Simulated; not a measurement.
# V_C (site 1) in SiC (P6_3mc), charge 0

Wanted: the geometry of V_C (site 1) at charge 0 in SiC (P6_3mc), and the states that it brings. We take a cell of 108 host atoms with 1 C taken out.

Program: an electronic-structure code. Level of theory: plane-wave PAW DFT, r2SCAN; relaxation and single points of a defect supercell. Results are calculated unless marked as measured.

### Step 1. The structure

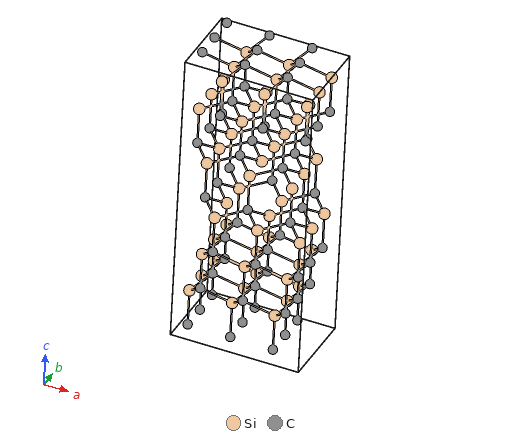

The starting structure, seen from a free direction (silicon light orange, carbon grey). Bonds to atoms that aren't drawn are left out. Some periodic images of atoms are drawn too.

The cell holds 107 atoms: 54 Si and 53 C. Cell: a = 9.375 Å, b = 9.375 Å, c = 15.334 Å, α = 90.0°, β = 90.0°, γ = 120.0°. It derives from SiC (space group P6_3mc). Nearest the centre at fractional (0.556, 0.444, 0.542): Si88 at 1.91 Å, Si100 at 1.91 Å, Si53 at 1.91 Å, Si51 at 1.92 Å, C47 at 3.12 Å, C94 at 3.12 Å, C11 at 3.12 Å, C106 at 3.12 Å.

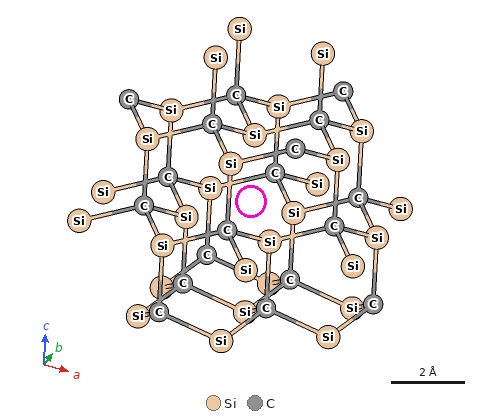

The atoms within 5 Å of the centre. A ring marks the centre wherever it is empty.

Screening for the image-charge correction: ε∞ = (7.09, 7.09, 7.35), ε0 = (10.43, 10.43, 10.95), computed on the host (DFPT, PBEsol, on the r2SCAN cell), and a cell off the functional's own equilibrium shifts the ionic part.

The relaxed host is scaled by +1.5 % along all axes; the dielectric constants are those of the unstrained host.

The cell's shortest repeat is 9.4 Å.

### Step 2. Relaxation, r2SCAN

Random displacements of about 0.05 Å break the site symmetry at the start, so that the relaxation can reach a distorted minimum if there is one. Forces are taken at one point at (¼, ¼, ¼).

Contents of q0.relax/input.yaml:

```yaml
crystal:
  lattice:
    - [3.12484495, 0.0, 0.0]
    - [-1.56242248, 2.70619511, 0.0]
    - [0.0, 0.0, 15.33448237]
  atoms:
    - { symbol: Si, position: [0.33333333, 0.66666667, 0.8329854] }
    - { symbol: Si, position: [0.66666667, 0.33333333, 0.3329854] }
    - { symbol: Si, position: [0.66666667, 0.33333333, 0.66650102] }
    - { symbol: Si, position: [0.33333333, 0.66666667, 0.16650102] }
    - { symbol: Si, position: [0.0, 0.0, 0.49972248] }
    - { symbol: Si, position: [0.0, 0.0, 0.99972248] }
    - { symbol: C, position: [0.0, 0.0, 0.87436694] }
    - { symbol: C, position: [0.0, 0.0, 0.37436694] }
    - { symbol: C, position: [0.33333333, 0.66666667, 0.70799668] }
    - { symbol: C, position: [0.66666667, 0.33333333, 0.20799668] }
    - { symbol: C, position: [0.66666667, 0.33333333, 0.54152848] }
    - { symbol: C, position: [0.33333333, 0.66666667, 0.04152848] }
  supercell: [3, 3, 1]
  defects: [{ vacancy: 58 }]
basis:
  ecutwfc: 500
  xc_grid: 2
hamiltonian:
  xc: r2scan
  pseudopotentials: { kind: paw, paw: { folder: soft_1 } }
kpoints:
  mp_grid: { grid: [1, 1, 1], shift: [0.25, 0.25, 0.25] }
scf:
  occupations: { method: fixed }
  max_iter: 80
output:
  forces: true
  charged_corrections:
    epsilon: [7.09, 7.09, 7.35]
    static_epsilon: [10.43, 10.43, 10.95]
relax:
  f_tol: 0.02
  max_steps: 80
  random_displacement: { amplitude: 0.05, seed: 5801 }
checkpoint:
  write: "../q0.relax.run"
  compress: false
  write_wavefunctions: true
  write_every: 100000
```

On the command line:

```bash
$ dft run input.yaml --threads 4 --pin off --max-ram 15073MiB --backend cpu --events-out ev --progress --plain --runs-dir out
```

Numbers of over 12 decimals in the logs are rounded to 6 here.

The program printed:

```text
[... repeated set-up lines and file paths are left out, and long positions are rounded to six places ...]
Engine: dft, aarch64-unknown-linux-gnu
Pseudopotentials: kind: paw
Pseudopotential: Si, paw, valence charge 4, recommended cutoff 500 eV (meta_gga), soft_1/Si.paw
Pseudopotential: C, paw, valence charge 4, recommended cutoff 500 eV (meta_gga), soft_1/C.paw
Functional definition: r2SCAN
  parameter k0 = 0.174
  parameter k1 = 0.065
  parameter a1 = 4.9479
  exchange = r2scan_x(k0 = k0, k1 = k1, a1 = a1)
  correlation = r2scan_c
Crystal: 107 atoms, lattice volume = 1167.076 Å³
Basis set: ecut = 500 eV, 29623 PW (Γ), exchange–correlation on 144×144×240 points (8 copies of the dense FFT grid, shifted against one another)
Bands: 321, of which v1, the nominal top of the filled ones, is band 214 counted from 1 (213 counted from 0)
Symmetry: 1 space group operations
k-points: 1
Non-local potential: Si, projectors of the file, l = 0: 2, l = 1: 2, l = 2: 1
Non-local potential: C, projectors of the file, l = 0: 2, l = 1: 2, l = 2: 1
PAW form: soft (Blöchl's): semilocal exchange-correlation on the pseudo side does not see the compensation charge
PAW frozen core: Si, regenerated for the run's functional (the file was generated under x = pbe(κ = 0.804, μ = 0.219515), c = pbe(β = 0.066725))
PAW frozen core: C, regenerated for the run's functional (the file was generated under x = pbe(κ = 0.804, μ = 0.219515), c = pbe(β = 0.066725))
PAW one-centre angular grid: Si, 302 points (default); XC on 160 Gauss nodes
PAW one-centre angular grid: C, 302 points (default); XC on 219 of its mesh's 2255 points in the sphere
Initial density: superposition of atomic densities (chi_scale 0.1, normalization cell, long waves kept (reshape's long-wave potential 0.13 eV rms))
Initial wavefunctions: pseudopotential atomic-orbital guess
Functional: x = r2scan, c = r2scan; τ floored in thin density (d = 2e-4 eV/Å³)
SCF iter   1: F=—  HF=-47927.154100 eV  |F-HF|=—  |Δ(HF+E_count)|=         —  Δρ=1.23e-1  dr2=2.24e2  dr2_τ=2.44e1  ethr=3.10e-3  ⟨swp⟩=5.0  Hψ=1096  notcnv=0  defer=105
preconditioner: auto → Resta (q_TF=auto, 2.308 Å⁻¹)  ε∞=3.9  [insulator: Δε(μ)=0.304 eV  Ē_g=13.161 eV  n_scr=244 (ndim 8)  ℏωp=22.5 eV  f_vac=0.000  ε∞_Penn≈3.9]
SCF iter   2: F=—  HF=-47872.148573 eV  |F-HF|=—  |Δ(HF+E_count)|=    5.50e1  Δρ=4.54e-2  dr2=2.21e1  dr2_τ=2.62e0  ethr=3.10e-3  ⟨swp⟩=4.0  Hψ=739  notcnv=0  defer=105
SCF iter   3: F=—  HF=-47873.957853 eV  |F-HF|=—  |Δ(HF+E_count)|=    1.81e0  Δρ=1.83e-2  dr2=2.61e0  dr2_τ=8.03e-2  ethr=3.10e-3  ⟨swp⟩=2.0  Hψ=493  notcnv=0  defer=105
SCF iter   4: F=—  HF=-47874.505350 eV  |F-HF|=—  |Δ(HF+E_count)|=   5.47e-1  Δρ=4.16e-3  dr2=5.76e-1  dr2_τ=8.31e-3  ethr=6.09e-4  ⟨swp⟩=4.0  Hψ=438  notcnv=0  defer=105
SCF iter   5: F=—  HF=-47874.455732 eV  |F-HF|=—  |Δ(HF+E_count)|=   4.96e-2  Δρ=1.36e-3  dr2=3.44e-2  dr2_τ=9.60e-4  ethr=1.35e-4  ⟨swp⟩=4.0  Hψ=374  notcnv=0  defer=105
SCF iter   6: F=—  HF=-47874.456169 eV  |F-HF|=—  |Δ(HF+E_count)|=   4.37e-4  Δρ=4.08e-4  dr2=2.07e-3  dr2_τ=9.85e-5  ethr=8.04e-6  ⟨swp⟩=3.0  Hψ=386  notcnv=0  defer=105
SCF iter   7: F=—  HF=-47874.456303 eV  |F-HF|=—  |Δ(HF+E_count)|=   1.33e-4  Δρ=1.05e-4  dr2=1.49e-4  dr2_τ=1.05e-5  ethr=4.84e-7  ⟨swp⟩=3.0  Hψ=535  notcnv=0  defer=105
SCF iter   8: F=—  HF=-47874.456334 eV  |F-HF|=—  |Δ(HF+E_count)|=   3.10e-5  Δρ=3.17e-5  dr2=1.49e-5  dr2_τ=7.88e-7  ethr=3.48e-8  ⟨swp⟩=3.0  Hψ=563  notcnv=0  defer=105
SCF iter   9: F=-47874.456334 eV  HF=-47874.456335 eV  |F-HF|=8.94e-7  |Δ(HF+E_count)|=   1.69e-6  Δρ=9.59e-6  dr2=1.79e-6  dr2_τ=1.27e-7  ethr=2.34e-9  ⟨swp⟩=4.0  Hψ=914  notcnv=0
SCF 1 converged in 9 iterations: F = -47874.456334 eV  dr2 = 1.79e-6
  greatest PAW one-centre occupation: 0.664 electrons in one spin orbital (limit 2), on the C atom at site 30 (counted from 0), in its partial waves of l = 0
relax step   1: F+E_penalty+E_count = -47874.45633435 eV  Δ(F+E_penalty+E_count) = +0.000e0 eV  max|allowed force component| = 2.199e0 eV/Å  Δτ_max = 0.0000 Å  (9 SCF iters, dr2 threshold 1.00e-5 eV, accepted)
[... the SCF cycles and remarks between the steps are left out from here to the last step ...]
relax step   2: F+E_penalty+E_count = -47876.83791252 eV  Δ(F+E_penalty+E_count) = -2.382e0 eV  max|allowed force component| = 1.135e0 eV/Å  Δτ_max = 0.0989 Å  (6 SCF iters, dr2 threshold 1.00e-4 eV, accepted)
relax step   3: F+E_penalty+E_count = -47877.63704542 eV  Δ(F+E_penalty+E_count) = -7.991e-1 eV  max|allowed force component| = 5.975e-1 eV/Å  Δτ_max = 0.0935 Å  (6 SCF iters, dr2 threshold 8.06e-5 eV, accepted)
relax step   4: F+E_penalty+E_count = -47877.83189465 eV  Δ(F+E_penalty+E_count) = -1.948e-1 eV  max|allowed force component| = 4.962e-1 eV/Å  Δτ_max = 0.0887 Å  (5 SCF iters, dr2 threshold 9.52e-5 eV, accepted)
relax step   5: F+E_penalty+E_count = -47877.90115441 eV  Δ(F+E_penalty+E_count) = -6.926e-2 eV  max|allowed force component| = 2.647e-1 eV/Å  Δτ_max = 0.0603 Å  (5 SCF iters, dr2 threshold 6.82e-5 eV, accepted)
relax step   6: F+E_penalty+E_count = -47877.92774678 eV  Δ(F+E_penalty+E_count) = -2.659e-2 eV  max|allowed force component| = 1.230e-1 eV/Å  Δτ_max = 0.0289 Å  (4 SCF iters, dr2 threshold 1.99e-5 eV, accepted)
relax step   7: F+E_penalty+E_count = -47877.92434011 eV  Δ(F+E_penalty+E_count) = +3.407e-3 eV  max|allowed force component| = 2.207e-1 eV/Å  Δτ_max = 0.0578 Å  (5 SCF iters, dr2 threshold 3.27e-6 eV, rejected (line search))
SCF iter   1: F=—  HF=-47877.931498 eV  |F-HF|=—  |Δ(HF+E_count)|=         —  Δρ=6.61e-4  dr2=4.80e-3  dr2_τ=2.69e-3  ethr=1.20e-5  ⟨swp⟩=6.0  Hψ=616  notcnv=0  defer=105
SCF iter   2: F=—  HF=-47877.932703 eV  |F-HF|=—  |Δ(HF+E_count)|=   1.20e-3  Δρ=3.74e-4  dr2=1.21e-3  dr2_τ=1.48e-5  ethr=1.12e-6  ⟨swp⟩=2.0  Hψ=445  notcnv=0  defer=105
SCF iter   3: F=—  HF=-47877.932866 eV  |F-HF|=—  |Δ(HF+E_count)|=   1.63e-4  Δρ=8.32e-5  dr2=6.62e-5  dr2_τ=6.44e-6  ethr=2.82e-7  ⟨swp⟩=2.0  Hψ=384  notcnv=0  defer=105
SCF iter   4: F=—  HF=-47877.932437 eV  |F-HF|=—  |Δ(HF+E_count)|=   4.29e-4  Δρ=1.62e-5  dr2=2.49e-6  dr2_τ=2.04e-7  ethr=1.55e-8  ⟨swp⟩=2.0  Hψ=413  notcnv=0  defer=100
SCF iter   5: F=—  HF=-47877.932438 eV  |F-HF|=—  |Δ(HF+E_count)|=   1.20e-6  Δρ=4.75e-6  dr2=2.76e-7  dr2_τ=3.36e-8  ethr=5.82e-10  ⟨swp⟩=2.0  Hψ=434  notcnv=0  defer=100
SCF iter   6: F=-47877.932438 eV  HF=-47877.932438 eV  |F-HF|=5.54e-9  |Δ(HF+E_count)|=   6.72e-8  Δρ=1.00e-6  dr2=1.00e-8  dr2_τ=7.98e-10  ethr=2.34e-11  ⟨swp⟩=5.0  Hψ=952  notcnv=0
SCF 8 converged in 6 iterations: F = -47877.932438 eV  dr2 = 1.00e-8
relax step   8: F+E_penalty+E_count = -47877.93243786 eV  Δ(F+E_penalty+E_count) = -4.691e-3 eV  max|allowed force component| = 1.922e-2 eV/Å  Δτ_max = 0.0224 Å  (6 SCF iters, accepted)
NSCF: frozen V_eff on 1 k-points
the band table was solved once a step of the walk had ended and its energy, with any forces and stress, was formed, with the checks that follow a solve (1717 applications of the Hamiltonian). They found nothing against the state; [...]
iter 1 solved again at ethr=2.35e-12 eV; its pass at ethr=3.10e-3 eV (dr2=1.01e-8 eV) is discarded
SCF iter   1: F=—  HF=-47877.932438 eV  |F-HF|=—  |Δ(HF+E_count)|=         —  Δρ=1.00e-6  dr2=1.01e-8  dr2_τ=7.97e-10  ethr=2.35e-12  ⟨swp⟩=2.0  Hψ=1104  notcnv=0
SCF iter   2: F=-47877.932438 eV  HF=-47877.932438 eV  |F-HF|=3.21e-9  |Δ(HF+E_count)|=   4.92e-9  Δρ=5.82e-7  dr2=2.99e-9  dr2_τ=8.00e-11  ethr=2.35e-12  ⟨swp⟩=3.0  Hψ=700  notcnv=0
SCF 9 converged in 2 iterations: F = -47877.932438 eV  dr2 = 2.99e-9
NSCF: frozen V_eff on 1 k-points
the band table was solved once a step of the walk had ended and its energy, with any forces and stress, was formed, with the checks that follow a solve (1031 applications of the Hamiltonian). They found nothing against the state; [...]
SCF converged after 2 iterations
Free energy (F): -47877.932438 eV
Harris-Foulkes:  -47877.932438 eV  (|F-HF|=3.21e-9)
Internal energy: -47877.932438 eV  (E = F + TS)
E sigma→0 (E₀):  -47877.932438 eV
Fermi energy:    9.742242 eV
--- Per-component energies (eV) ---
  E_band       = 1147.565255
  E_kinetic    = 6980.985342
  E_local      = -5338.323771  (includes V_loc(G=0)·N_el)
  E_nonlocal   = 2332.761926
  E_hartree    = 1798.623894
  E_xc         = -5381.862224
  E_vxc        = -6230.580159  (∫ρ·V_xc dr)
  E_paw        = -33361.458214  (= ΣΔE_a)
  E_vpaw       = -484.989747  (= ΣTr[D̂ρ^β])
  E_aug_tail   = 0.000824  (compensation charges beyond the density's cutoff)
  E_vtau       = 290.462951  (kinetic-family band-sum trace: ∫τ·v_τ [+ j·A + Jᵃ·Aᵃ] dr)
  E_ewald      = -14903.219811
  E_core_change = -5.440403  (= ΣΔE_core)
  E_smearing   = -0.000000  (= −TS)
  E_closure    = -0.000000  (closes the sum)
  Σ components = -47877.932438   (vs F -47877.932438, Δ=0.00e0)
--- Forces (eV/Å), atoms counted from 1 ---
  atom   1  Si    -0.00203517    -0.00290787     0.00135549
  atom   2  Si    -0.00333945    -0.00764014    -0.00020042
  [... 8 atoms left out ...]
  atom  11  C     -0.00076890    -0.00026788     0.00634961
  [... 11 atoms left out ...]
  atom  23  C      0.00578333    -0.00481929    -0.01398580
  [... 23 atoms left out ...]
  atom  47  C     -0.00486017    -0.00203686     0.00052913
  [... 3 atoms left out ...]
  atom  51  Si    -0.00048972    -0.00843378     0.00121880
  [... 1 atom left out ...]
  atom  53  Si     0.00308929     0.00102706     0.01276761
  [... 16 atoms left out ...]
  atom  70  C      0.00065842     0.00024607    -0.00301706
  [... 17 atoms left out ...]
  atom  88  Si    -0.01478003     0.00913698     0.00343900
  [... 5 atoms left out ...]
  atom  94  C     -0.00004259    -0.01701537    -0.00775807
  [... 5 atoms left out ...]
  atom 100  Si     0.00394385    -0.01248588    -0.01290385
  [... 5 atoms left out ...]
  atom 106  C     -0.00288169     0.00041274    -0.00281002
  [... 1 atom left out ...]
  max |Σ_I F_I| component: 6.10e-2 eV/Å
--- Band table (eV) ---
  k-point 0: bands = ["-6.7004", "-6.4281", "-6.2475", "-6.2100", [... 313 left out ...] "17.0863", "17.1108", "17.1319", "17.1794"]
--- Relaxed structure (8 steps of the walk, 7 accepted, 0 SCFs on fresh bases) ---
  F+E_penalty+E_count = -47877.93243786 eV   max|allowed force component| = 1.922e-2 eV/Å
  atoms:
    - { symbol: Si, position: [0.112872, 0.224075, 0.832340] }
    - { symbol: Si, position: [0.218020, 0.106071, 0.331298] }
    [... 8 atoms left out ...]
    - { symbol: C, position: [0.217968, 0.103946, 0.540203] }
    [... 11 atoms left out ...]
    - { symbol: C, position: [0.228398, 0.442002, 0.541046] }
    [... 23 atoms left out ...]
    - { symbol: C, position: [0.551062, 0.104851, 0.540753] }
    [... 3 atoms left out ...]
    - { symbol: Si, position: [0.572160, 0.473992, 0.662666] }
    [... 1 atom left out ...]
    - { symbol: Si, position: [0.335978, 0.318434, 0.494001] }
    [... 16 atoms left out ...]
    - { symbol: C, position: [0.553979, 0.780763, 0.543374] }
    [... 17 atoms left out ...]
    - { symbol: Si, position: [0.647191, 0.319323, 0.494768] }
    [... 5 atoms left out ...]
    - { symbol: C, position: [0.878231, 0.442509, 0.541134] }
    [... 5 atoms left out ...]
    - { symbol: Si, position: [0.667472, 0.667098, 0.514845] }
    [... 5 atoms left out ...]
    - { symbol: C, position: [0.893553, 0.782569, 0.543471] }
    [... 1 atom left out ...]
```

Wall time 3.1 min (4 threads of Arm Neoverse V2, shared host); peak memory 3.1 GiB.

Relaxation path:

| step | energy less that of the first step (eV) | largest force component (eV/Å) |
| --- | --- | --- |
| 1 | 0.0000 | 2.1987 |
| 2 | -2.3816 | 1.1353 |
| 3 | -3.1807 | 0.5975 |
| 4 | -3.3756 | 0.4962 |
| 5 | -3.4448 | 0.2647 |
| 6 | -3.4714 | 0.1230 |
| 7 | -3.4680 | 0.2207 |
| 8 | -3.4761 | 0.0192 |

Relaxation step 7 was tried and not accepted.

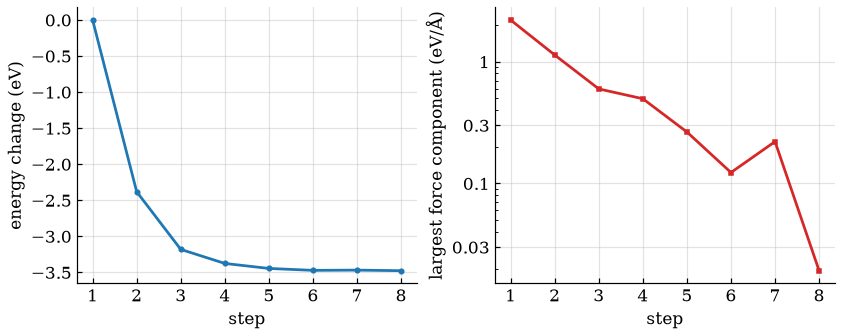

Energy and largest force along the relaxation.

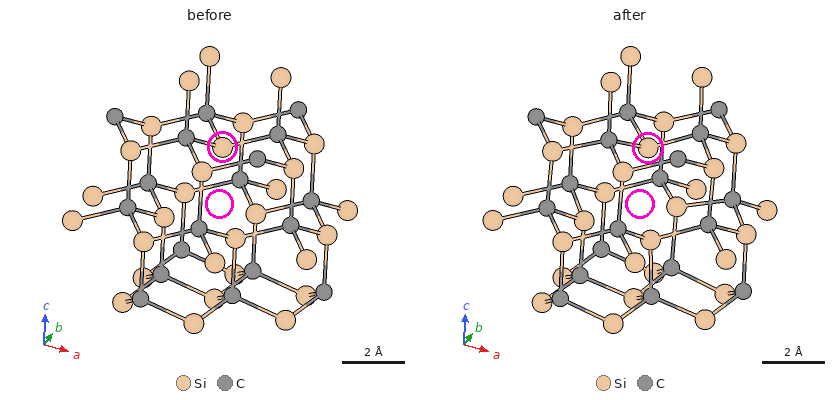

Before and after: the atoms that start within 5 Å of the centre. Si51, which moves most, is ringed if it is among them. A ring with no atom in it marks the empty centre.

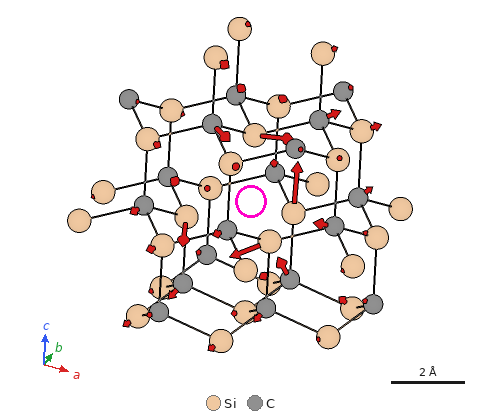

Displacements in the relaxation from the typed sites near the centre, exaggerated, the mean shift taken out; the longest in the cell stands for 0.25 Å. A ring marks the centre wherever it is empty.

The atoms that moved most (Å, from the sites as typed, ahead of the random displacement, the mean shift of all atoms taken out):

| atom | dx | dy | dz | length |
| --- | --- | --- | --- | --- |
| Si51 | 0.019 | 0.239 | -0.056 | 0.246 |
| Si100 | 0.007 | 0.002 | 0.234 | 0.234 |
| Si88 | -0.115 | -0.115 | -0.074 | 0.179 |
| Si53 | 0.096 | -0.122 | -0.085 | 0.177 |
| C45 | 0.005 | 0.111 | -0.093 | 0.145 |
| C103 | -0.008 | -0.072 | 0.105 | 0.128 |
| C94 | -0.089 | -0.017 | -0.004 | 0.091 |
| C92 | 0.043 | 0.066 | 0.033 | 0.086 |

The largest force component ends at 0.0192 eV/Å, within the tolerance of 0.02 eV/Å. The energy fell by 3.48 eV, counted from the randomly displaced start.

The atoms nearest to the centre after the run:

| atom | distance (Å) |
| --- | --- |
| Si100 | 1.853 |
| Si51 | 1.873 |
| Si88 | 1.907 |
| Si53 | 1.932 |
| C45 | 2.984 |
| C103 | 3.010 |
| C94 | 3.034 |
| C23 | 3.056 |

(Part 1 of 2 ends here.)

[Logs are printed without paths, hosts, clocks, repeated set-up lines and the standing remarks that a program may print on its own settings, such as how far it seeks lower states.]

[Hosts, paths, dates, database ids (printed as entryN), source tags and the programs' standing remarks are cut or masked in the printed files.]

[A defect's name tells the site on which it was built; relaxed atoms can leave that site.]

[For some hosts the program warned that the k-mesh of the response run may be too coarse for force constants and the static dielectric constant; such warnings are not shown here.]
